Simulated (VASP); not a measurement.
# Electron bands of MnB by spin

MnB (space group Pnma, No. 62), with a = 5.774 Å, b = 2.938 Å and c = 4.235 Å. A PBEsol+U calculation by VASP (4 × 8 × 5 k-points). The cell of 8 atoms carries a moment of 11.62 μB. Zero is the Fermi level, the same for both spins.

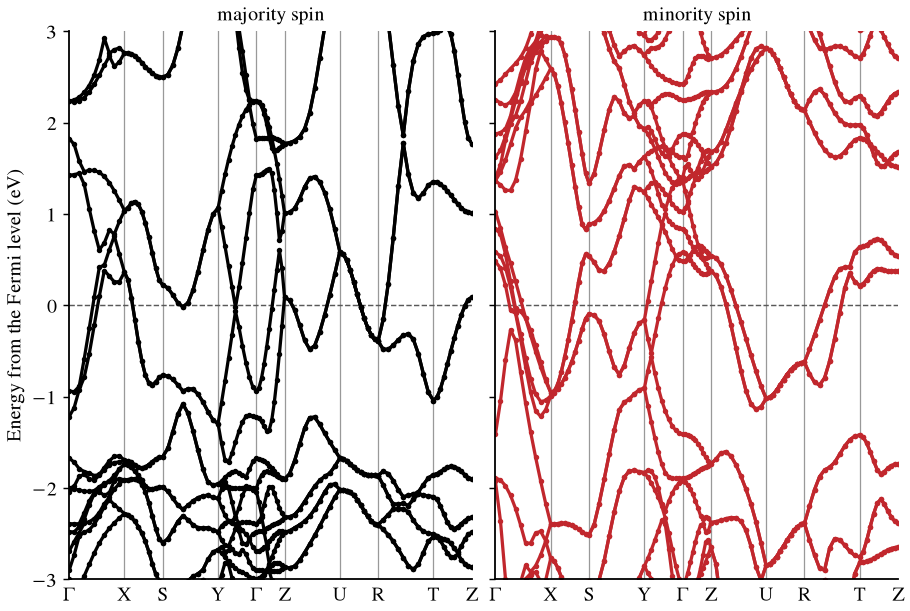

Four majority bands cross the Fermi level. Four minority bands cross the Fermi level. The bands are those of this one magnetic state; whether another order of the moments lies lower isn't tested here.

Cost of the run (VASP, SCF and bands, PBEsol+U, spin-polarised, MnB, 8 atoms, k-mesh 4×8×5, cutoff 420 eV): 73 s of wall time on 4 MPI ranks of Intel Xeon 6975P-C (Granite Rapids), shared host.
